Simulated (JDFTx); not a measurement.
**KCl: phonon bands calculation**

The run: phonon bands calculation of KCl (2 atoms in the cell). Method and program: Kohn-Sham DFT of a periodic cell, PBEsol, PseudoDojo-SR-PBEsol-0.4.1-standard, no spin polarisation (JDFTx 1.7.0 (patched build)).

The structure derives from an entry of the Crystallography Open Database.

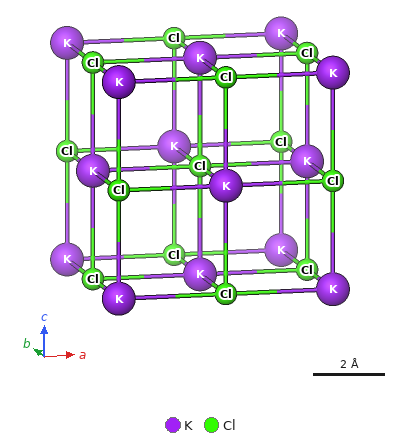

*The input geometry (ball-and-stick view of the cell 4 times as large as that of the calculation, set on its symmetry axes, seen slightly off an axis).*

### Input file
```
lattice \
    0.0000000000     5.9459665594     5.9459665594 \
    5.9459665594     0.0000000000     5.9459665594 \
    5.9459665594     5.9459665594     0.0000000000
coords-type Cartesian
ion K      0.0000000000     0.0000000000     0.0000000000 1
ion Cl     5.9459665594     5.9459665594     5.9459665594 1

ion-species pseudo/K.upf
ion-species pseudo/Cl.upf
elec-cutoff 37 296
elec-ex-corr gga-PBEsol
kpoint-folding 4 4 4
elec-smearing Fermi 0.0018374661
elec-n-bands 14
electronic-SCF nIterations 100 energyDiffThreshold 1e-09
electronic-minimize nIterations 30 energyDiffThreshold 1e-7
forces-output-coords Cartesian

dump-name phonon.$VAR
initial-state run.$VAR
dump-only
phonon supercell 2 2 2 dr 0.1 saveHsub no T 800
```

Machine: 1 thread of Intel Xeon @ 2.90GHz (Ice Lake), 16 GiB of memory available, shared host.

Command:
```bash
phonon -c 1 -i phonon.in -o phonon.out
```

### The program's output
```
*************** JDFTx 1.7.0 (patched build) ***************

Input parsed successfully to the following command list (including defaults):
[... the input with its defaults ...]

---------- Setting up symmetries ----------

Found 48 point-group symmetries of the bravais lattice
Found 48 space-group symmetries with basis
Applied RMS atom displacement 2.91011e-16 bohrs to make symmetries exact.

---------- Initializing the Grid ----------
R =
[            0      5.94597      5.94597  ]
[      5.94597            0      5.94597  ]
[      5.94597      5.94597            0  ]
unit cell volume = 420.434
G =
[  -0.528357   0.528357   0.528357  ]
[   0.528357  -0.528357   0.528357  ]
[   0.528357   0.528357  -0.528357  ]
Minimum fftbox size, Smin = [  68  68  68  ]
Chosen fftbox size, S = [  70  70  70  ]

---------- Initializing tighter grid for wavefunction operations ----------
R =
[            0      5.94597      5.94597  ]
[      5.94597            0      5.94597  ]
[      5.94597      5.94597            0  ]
unit cell volume = 420.434
G =
[  -0.528357   0.528357   0.528357  ]
[   0.528357  -0.528357   0.528357  ]
[   0.528357   0.528357  -0.528357  ]
Minimum fftbox size, Smin = [  48  48  48  ]
Chosen fftbox size, S = [  48  48  48  ]

---------- Exchange Correlation functional ----------
Initalized PBEsol GGA exchange.
Initalized PBEsol GGA correlation.

---------- Setting up pseudopotentials ----------
Width of ionic core gaussian charges (only for fluid interactions / plotting) set to 0

Reading pseudopotential file 'pseudo/K.upf':
  'K' pseudopotential, 'PBESOL' functional
  Generated using ONCVPSP code by D. R. Hamann
  9 valence electrons, 3 orbitals, 6 projectors, 1001 radial grid points, with lMax = 2
    3S    l: 0   occupation:  2.0   eigenvalue: -1.296039
    3P    l: 1   occupation:  6.0   eigenvalue: -0.690783
    4S    l: 0   occupation:  1.0   eigenvalue: -0.084574
  WARNING: large normalization error in atomic orbital 2s (integral: 0.981092).
  Core radius for overlap checks: 1.56 bohrs.

Reading pseudopotential file 'pseudo/Cl.upf':
  'Cl' pseudopotential, 'PBESOL' functional
  Generated using ONCVPSP code by D. R. Hamann
  7 valence electrons, 2 orbitals, 6 projectors, 1001 radial grid points, with lMax = 2
    3S    l: 0   occupation:  2.0   eigenvalue: -0.757712
    3P    l: 1   occupation:  5.0   eigenvalue: -0.314633
  Core radius for overlap checks: 1.71 bohrs.

Initialized 2 species with 2 total atoms.

Folded 1 k-points by 4x4x4 to 64 k-points.

---------- Setting up k-points, bands, fillings ----------
Reduced to 8 k-points under symmetry.
Computing the number of bands and number of electrons
Reading initial fillings from 'run.fillings'.
nElectrons:  16.000000   nBands: 14   nStates: 8

----- Setting up reduced wavefunction bases (one per k-point) -----
average nbasis = 4514.203 , ideal nbasis = 4519.537

---------- Setting up ewald sum ----------
Optimum gaussian width for ewald sums = 2.700555 bohr.
Real space sum over 1331 unit cells with max indices [  5  5  5  ]
Reciprocal space sum over 2197 terms with max indices [  6  6  6  ]

---------- Allocating electronic variables ----------
Reading eigenvalues from 'run.eigenvals'.
Initializing wave functions:  reading from 'run.wfns'

----- Initializing Supercell corresponding to k-point mesh -----
Lattice vector linear combinations in supercell:
[   4   0   0  ]
[   0   4   0  ]
[   0   0   4  ]
Supercell lattice vectors:
[  0  23.7839  23.7839  ]
[  23.7839  0  23.7839  ]
[  23.7839  23.7839  0  ]

----------- Energy evaluation at fixed state -------------
# Energy components:
   Eewald =      -30.8334400218848650
       EH =        9.8965541995346324
     Eloc =      -37.1130673979099228
      Enl =        6.4964693852072095
      Exc =      -10.8115120286262627
 Exc_core =        2.9635178093320613
       KE =       15.8661349800974385
-------------------------------------
     Etot =      -43.5353430742497096

Fcut=1e-08 reduced nBands from 14 to 9 per unit cell.

------- Configuring supercell and perturbation modes -------

---------- Setting up symmetries ----------

Found 48 point-group symmetries of the bravais lattice
Found 48 space-group symmetries with basis (with translations restricted to unit cells)
Applied RMS atom displacement 1.08916e-16 bohrs to make symmetries exact.

Finding maximally-symmetric orthogonal basis for displacements:
 [ +0.000000 +0.000000 +1.000000 ] |Stabilizer|: 8
 [ +0.000000 +1.000000 +0.000000 ] |Stabilizer|: 8
 [ -1.000000 +0.000000 +0.000000 ] |Stabilizer|: 8

12 signed perturbations of the unit cell reduced to 2 under symmetries:
K 0  [ +0.000000 +0.000000 +1.000000 ] 3.000000
Cl 0  [ +0.000000 +0.000000 +1.000000 ] 3.000000

Calculating unitary rotations of unit cell states under symmetries:
	Matrix elements valid for E < +0.366862 (Emax = +0.467421) due to incomplete degenerate subspaces.
	RMS unitarity error in valid subspaces: 2.153180e-05

########### Perturbed supercell calculation 1 of 2 #############

---------- Setting up symmetries ----------

Found 48 point-group symmetries of the bravais lattice
Found 8 space-group symmetries with basis
Applied RMS atom displacement 1.14859e-16 bohrs to make symmetries exact.

---------- Initializing the Grid ----------
R =
[            0      11.8919      11.8919  ]
[      11.8919            0      11.8919  ]
[      11.8919      11.8919            0  ]
unit cell volume = 3363.47
G =
[  -0.264178   0.264178   0.264178  ]
[   0.264178  -0.264178   0.264178  ]
[   0.264178   0.264178  -0.264178  ]
Minimum fftbox size, Smin = [  132  132  132  ]
Chosen fftbox size, S = [  140  140  140  ]

---------- Initializing tighter grid for wavefunction operations ----------
R =
[            0      11.8919      11.8919  ]
[      11.8919            0      11.8919  ]
[      11.8919      11.8919            0  ]
unit cell volume = 3363.47
G =
[  -0.264178   0.264178   0.264178  ]
[   0.264178  -0.264178   0.264178  ]
[   0.264178   0.264178  -0.264178  ]
Minimum fftbox size, Smin = [  96  96  96  ]
Chosen fftbox size, S = [  96  96  96  ]

---------- Exchange Correlation functional ----------
Initalized PBEsol GGA exchange.
Initalized PBEsol GGA correlation.

---------- Setting up pseudopotentials ----------
Width of ionic core gaussian charges (only for fluid interactions / plotting) set to 0

Reading pseudopotential file 'pseudo/K.upf':
  'K' pseudopotential, 'PBESOL' functional
  Generated using ONCVPSP code by D. R. Hamann
  9 valence electrons, 3 orbitals, 6 projectors, 1001 radial grid points, with lMax = 2
    3S    l: 0   occupation:  2.0   eigenvalue: -1.296039
    3P    l: 1   occupation:  6.0   eigenvalue: -0.690783
    4S    l: 0   occupation:  1.0   eigenvalue: -0.084574
  WARNING: large normalization error in atomic orbital 2s (integral: 0.981092).
  Core radius for overlap checks: 1.56 bohrs.

Reading pseudopotential file 'pseudo/Cl.upf':
  'Cl' pseudopotential, 'PBESOL' functional
  Generated using ONCVPSP code by D. R. Hamann
  7 valence electrons, 2 orbitals, 6 projectors, 1001 radial grid points, with lMax = 2
    3S    l: 0   occupation:  2.0   eigenvalue: -0.757712
    3P    l: 1   occupation:  5.0   eigenvalue: -0.314633
  Core radius for overlap checks: 1.71 bohrs.

Initialized 2 species with 16 total atoms.

Folded 1 k-points by 2x2x2 to 8 k-points.

---------- Setting up k-points, bands, fillings ----------
Reduced to 4 k-points under symmetry.
Computing the number of bands and number of electrons
Calculating initial fillings.
nElectrons: 128.000000   nBands: 72   nStates: 4

----- Setting up reduced wavefunction bases (one per k-point) -----
average nbasis = 36113.625 , ideal nbasis = 36156.298

---------- Setting up ewald sum ----------
Optimum gaussian width for ewald sums = 3.819162 bohr.
Real space sum over 729 unit cells with max indices [  4  4  4  ]
Reciprocal space sum over 4913 terms with max indices [  8  8  8  ]

---------- Allocating electronic variables ----------
Skipped wave function initialization.

-------- Electronic minimization -----------
Will mix electronic density at each iteration.
	FillingsUpdate:  mu: +0.100000000  nElectrons: 128.000000
SCF: Cycle:  0   F: -348.245805841611116   dF: -1.286e-01   |Residual|: 2.081e-01   |deigs|: 6.453e-03
	FillingsUpdate:  mu: +0.100000000  nElectrons: 128.000000
SCF: Cycle:  1   F: -348.265739105730631   dF: -1.993e-02   |Residual|: 1.105e-01   |deigs|: 1.951e-03
	FillingsUpdate:  mu: +0.100000000  nElectrons: 128.000000
SCF: Cycle:  2   F: -348.281688701648420   dF: -1.595e-02   |Residual|: 4.836e-02   |deigs|: 2.196e-03
	FillingsUpdate:  mu: +0.100000000  nElectrons: 128.000000
SCF: Cycle:  3   F: -348.282156010187293   dF: -4.673e-04   |Residual|: 3.114e-02   |deigs|: 2.328e-04
	FillingsUpdate:  mu: +0.100000000  nElectrons: 128.000000
SCF: Cycle:  4   F: -348.282290160297180   dF: -1.342e-04   |Residual|: 1.755e-02   |deigs|: 8.274e-04
	FillingsUpdate:  mu: +0.100000000  nElectrons: 128.000000
SCF: Cycle:  5   F: -348.282300918054375   dF: -1.076e-05   |Residual|: 1.892e-02   |deigs|: 2.314e-04
	FillingsUpdate:  mu: +0.100000000  nElectrons: 128.000000
SCF: Cycle:  6   F: -348.282415782301086   dF: -1.149e-04   |Residual|: 2.206e-02   |deigs|: 5.017e-04
	FillingsUpdate:  mu: +0.100000000  nElectrons: 128.000000
SCF: Cycle:  7   F: -348.282405723321972   dF: +1.006e-05   |Residual|: 1.854e-02   |deigs|: 9.451e-05
	FillingsUpdate:  mu: +0.100000000  nElectrons: 128.000000
SCF: Cycle:  8   F: -348.282644273883875   dF: -2.386e-04   |Residual|: 1.678e-03   |deigs|: 1.167e-04
	FillingsUpdate:  mu: +0.100000000  nElectrons: 128.000000
SCF: Cycle:  9   F: -348.282648832968448   dF: -4.559e-06   |Residual|: 2.531e-03   |deigs|: 2.857e-05
	FillingsUpdate:  mu: +0.100000000  nElectrons: 128.000000
SCF: Cycle: 10   F: -348.282652198738106   dF: -3.366e-06   |Residual|: 1.759e-03   |deigs|: 1.798e-05
	FillingsUpdate:  mu: +0.100000000  nElectrons: 128.000000
SCF: Cycle: 11   F: -348.282654373513424   dF: -2.175e-06   |Residual|: 3.308e-04   |deigs|: 2.029e-05
	FillingsUpdate:  mu: +0.100000000  nElectrons: 128.000000
SCF: Cycle: 12   F: -348.282654715977230   dF: -3.425e-07   |Residual|: 3.847e-04   |deigs|: 1.189e-05
	FillingsUpdate:  mu: +0.100000000  nElectrons: 128.000000
SCF: Cycle: 13   F: -348.282654916969022   dF: -2.010e-07   |Residual|: 1.383e-04   |deigs|: 1.072e-05
	FillingsUpdate:  mu: +0.100000000  nElectrons: 128.000000
SCF: Cycle: 14   F: -348.282654979564882   dF: -6.260e-08   |Residual|: 1.159e-04   |deigs|: 9.781e-06
	FillingsUpdate:  mu: +0.100000000  nElectrons: 128.000000
SCF: Cycle: 15   F: -348.282655015065302   dF: -3.550e-08   |Residual|: 3.260e-05   |deigs|: 9.126e-06
	FillingsUpdate:  mu: +0.100000000  nElectrons: 128.000000
SCF: Cycle: 16   F: -348.282655028668103   dF: -1.360e-08   |Residual|: 1.322e-05   |deigs|: 8.277e-06
	FillingsUpdate:  mu: +0.100000000  nElectrons: 128.000000
SCF: Cycle: 17   F: -348.282655035110281   dF: -6.442e-09   |Residual|: 1.695e-05   |deigs|: 7.390e-06
	FillingsUpdate:  mu: +0.100000000  nElectrons: 128.000000
SCF: Cycle: 18   F: -348.282655038372241   dF: -3.262e-09   |Residual|: 2.043e-05   |deigs|: 6.724e-06
	FillingsUpdate:  mu: +0.100000000  nElectrons: 128.000000
SCF: Cycle: 19   F: -348.282655040119209   dF: -1.747e-09   |Residual|: 2.770e-05   |deigs|: 5.864e-06
	FillingsUpdate:  mu: +0.100000000  nElectrons: 128.000000
SCF: Cycle: 20   F: -348.282655040994314   dF: -8.751e-10   |Residual|: 3.241e-05   |deigs|: 5.395e-06
	FillingsUpdate:  mu: +0.100000000  nElectrons: 128.000000
SCF: Cycle: 21   F: -348.282655041494309   dF: -5.000e-10   |Residual|: 3.062e-05   |deigs|: 4.948e-06
SCF: Converged (|Delta E|<1.000000e-09 for 2 iters).

Setting wave functions to eigenvectors of Hamiltonian
Energy change: 1.11941e-05 / unit cell
RMS force: 0.000296877

Applied translational invariance (net force) relative correction: 0.00409208

########### Perturbed supercell calculation 2 of 2 #############

---------- Setting up symmetries ----------

Found 48 point-group symmetries of the bravais lattice
Found 8 space-group symmetries with basis
Applied RMS atom displacement 1.38123e-16 bohrs to make symmetries exact.

---------- Initializing the Grid ----------
R =
[            0      11.8919      11.8919  ]
[      11.8919            0      11.8919  ]
[      11.8919      11.8919            0  ]
unit cell volume = 3363.47
G =
[  -0.264178   0.264178   0.264178  ]
[   0.264178  -0.264178   0.264178  ]
[   0.264178   0.264178  -0.264178  ]
Minimum fftbox size, Smin = [  132  132  132  ]
Chosen fftbox size, S = [  140  140  140  ]

---------- Initializing tighter grid for wavefunction operations ----------
R =
[            0      11.8919      11.8919  ]
[      11.8919            0      11.8919  ]
[      11.8919      11.8919            0  ]
unit cell volume = 3363.47
G =
[  -0.264178   0.264178   0.264178  ]
[   0.264178  -0.264178   0.264178  ]
[   0.264178   0.264178  -0.264178  ]
Minimum fftbox size, Smin = [  96  96  96  ]
Chosen fftbox size, S = [  96  96  96  ]

---------- Exchange Correlation functional ----------
Initalized PBEsol GGA exchange.
Initalized PBEsol GGA correlation.

---------- Setting up pseudopotentials ----------
Width of ionic core gaussian charges (only for fluid interactions / plotting) set to 0

Reading pseudopotential file 'pseudo/K.upf':
  'K' pseudopotential, 'PBESOL' functional
  Generated using ONCVPSP code by D. R. Hamann
  9 valence electrons, 3 orbitals, 6 projectors, 1001 radial grid points, with lMax = 2
    3S    l: 0   occupation:  2.0   eigenvalue: -1.296039
    3P    l: 1   occupation:  6.0   eigenvalue: -0.690783
    4S    l: 0   occupation:  1.0   eigenvalue: -0.084574
  WARNING: large normalization error in atomic orbital 2s (integral: 0.981092).
  Core radius for overlap checks: 1.56 bohrs.

Reading pseudopotential file 'pseudo/Cl.upf':
  'Cl' pseudopotential, 'PBESOL' functional
  Generated using ONCVPSP code by D. R. Hamann
  7 valence electrons, 2 orbitals, 6 projectors, 1001 radial grid points, with lMax = 2
    3S    l: 0   occupation:  2.0   eigenvalue: -0.757712
    3P    l: 1   occupation:  5.0   eigenvalue: -0.314633
  Core radius for overlap checks: 1.71 bohrs.

Initialized 2 species with 16 total atoms.

Folded 1 k-points by 2x2x2 to 8 k-points.

---------- Setting up k-points, bands, fillings ----------
Reduced to 4 k-points under symmetry.
Computing the number of bands and number of electrons
Calculating initial fillings.
nElectrons: 128.000000   nBands: 72   nStates: 4

----- Setting up reduced wavefunction bases (one per k-point) -----
average nbasis = 36113.625 , ideal nbasis = 36156.298

---------- Setting up ewald sum ----------
Optimum gaussian width for ewald sums = 3.819162 bohr.
Real space sum over 729 unit cells with max indices [  4  4  4  ]
Reciprocal space sum over 4913 terms with max indices [  8  8  8  ]

---------- Allocating electronic variables ----------
Skipped wave function initialization.

-------- Electronic minimization -----------
Will mix electronic density at each iteration.
	FillingsUpdate:  mu: +0.100000000  nElectrons: 128.000000
SCF: Cycle:  0   F: -348.256672382992463   dF: -3.667e-02   |Residual|: 1.193e-01   |deigs|: 2.051e-03
	FillingsUpdate:  mu: +0.100000000  nElectrons: 128.000000
SCF: Cycle:  1   F: -348.272115118074055   dF: -1.544e-02   |Residual|: 6.206e-02   |deigs|: 1.528e-03
	FillingsUpdate:  mu: +0.100000000  nElectrons: 128.000000
SCF: Cycle:  2   F: -348.282230603063397   dF: -1.012e-02   |Residual|: 2.569e-02   |deigs|: 2.008e-03
	FillingsUpdate:  mu: +0.100000000  nElectrons: 128.000000
SCF: Cycle:  3   F: -348.282435084337237   dF: -2.045e-04   |Residual|: 1.346e-02   |deigs|: 3.329e-04
	FillingsUpdate:  mu: +0.100000000  nElectrons: 128.000000
SCF: Cycle:  4   F: -348.282418882675131   dF: +1.620e-05   |Residual|: 1.202e-02   |deigs|: 9.157e-04
	FillingsUpdate:  mu: +0.100000000  nElectrons: 128.000000
SCF: Cycle:  5   F: -348.282532808502594   dF: -1.139e-04   |Residual|: 7.914e-03   |deigs|: 1.080e-04
	FillingsUpdate:  mu: +0.100000000  nElectrons: 128.000000
SCF: Cycle:  6   F: -348.282595112375702   dF: -6.230e-05   |Residual|: 9.239e-03   |deigs|: 1.819e-04
	FillingsUpdate:  mu: +0.100000000  nElectrons: 128.000000
SCF: Cycle:  7   F: -348.282619010050780   dF: -2.390e-05   |Residual|: 5.598e-03   |deigs|: 6.867e-05
	FillingsUpdate:  mu: +0.100000000  nElectrons: 128.000000
SCF: Cycle:  8   F: -348.282652303530085   dF: -3.329e-05   |Residual|: 1.764e-03   |deigs|: 7.687e-05
	FillingsUpdate:  mu: +0.100000000  nElectrons: 128.000000
SCF: Cycle:  9   F: -348.282657800695972   dF: -5.497e-06   |Residual|: 5.234e-04   |deigs|: 6.162e-05
	FillingsUpdate:  mu: +0.100000000  nElectrons: 128.000000
SCF: Cycle: 10   F: -348.282658405632276   dF: -6.049e-07   |Residual|: 6.673e-04   |deigs|: 4.910e-05
	FillingsUpdate:  mu: +0.100000000  nElectrons: 128.000000
SCF: Cycle: 11   F: -348.282658683822376   dF: -2.782e-07   |Residual|: 4.498e-04   |deigs|: 4.005e-05
	FillingsUpdate:  mu: +0.100000000  nElectrons: 128.000000
SCF: Cycle: 12   F: -348.282658972559773   dF: -2.887e-07   |Residual|: 2.300e-04   |deigs|: 4.845e-05
	FillingsUpdate:  mu: +0.100000000  nElectrons: 128.000000
SCF: Cycle: 13   F: -348.282659108983353   dF: -1.364e-07   |Residual|: 5.407e-05   |deigs|: 4.171e-05
	FillingsUpdate:  mu: +0.100000000  nElectrons: 128.000000
SCF: Cycle: 14   F: -348.282659133991274   dF: -2.501e-08   |Residual|: 3.561e-05   |deigs|: 3.093e-05
	FillingsUpdate:  mu: +0.100000000  nElectrons: 128.000000
SCF: Cycle: 15   F: -348.282659146196920   dF: -1.221e-08   |Residual|: 2.703e-05   |deigs|: 2.922e-05
	FillingsUpdate:  mu: +0.100000000  nElectrons: 128.000000
SCF: Cycle: 16   F: -348.282659153356235   dF: -7.159e-09   |Residual|: 1.497e-05   |deigs|: 2.604e-05
	FillingsUpdate:  mu: +0.100000000  nElectrons: 128.000000
SCF: Cycle: 17   F: -348.282659157246485   dF: -3.890e-09   |Residual|: 5.752e-06   |deigs|: 2.247e-05
	FillingsUpdate:  mu: +0.100000000  nElectrons: 128.000000
SCF: Cycle: 18   F: -348.282659159562229   dF: -2.316e-09   |Residual|: 9.811e-06   |deigs|: 2.028e-05
	FillingsUpdate:  mu: +0.100000000  nElectrons: 128.000000
SCF: Cycle: 19   F: -348.282659161200968   dF: -1.639e-09   |Residual|: 9.848e-06   |deigs|: 1.862e-05
	FillingsUpdate:  mu: +0.100000000  nElectrons: 128.000000
SCF: Cycle: 20   F: -348.282659162129562   dF: -9.286e-10   |Residual|: 1.028e-05   |deigs|: 1.705e-05
	FillingsUpdate:  mu: +0.100000000  nElectrons: 128.000000
SCF: Cycle: 21   F: -348.282659162815605   dF: -6.860e-10   |Residual|: 6.168e-06   |deigs|: 1.555e-05
SCF: Converged (|Delta E|<1.000000e-09 for 2 iters).

Setting wave functions to eigenvectors of Hamiltonian
Energy change: 1.06789e-05 / unit cell
RMS force: 0.0002799

Applied translational invariance (net force) relative correction: 0.000559777

Refining force matrix in reciprocal space:
	Corrected hermiticity relative error: 0.00284046
	Corrected translational invariance relative error: 0.00210918

Finalizing force matrix in real space:
	Corrected gamma-point derivative relative error: 3.52067e-16
	Hermiticity relative error: 9.9477e-16
	Translational invariance relative error: 4.61709e-17

Phonon free energy components (per unit cell) at T = 800 K:
	ZPE:          0.001473
	Evib:         0.015252
	TSvib:        0.040850
	Avib:        -0.025599

Done!
```

### Results in brief

- outcome: converged
- space group (tolerance 0.01 Å): Fm-3m (225)
- wall time: 23 min
- peak memory: 1.2 GiB

### Notes

Notes on the run: WARNING: large normalization error in atomic orbital 2s (integral: 0.981092). Points of doubt noted for this run: coarse mesh; small supercell.
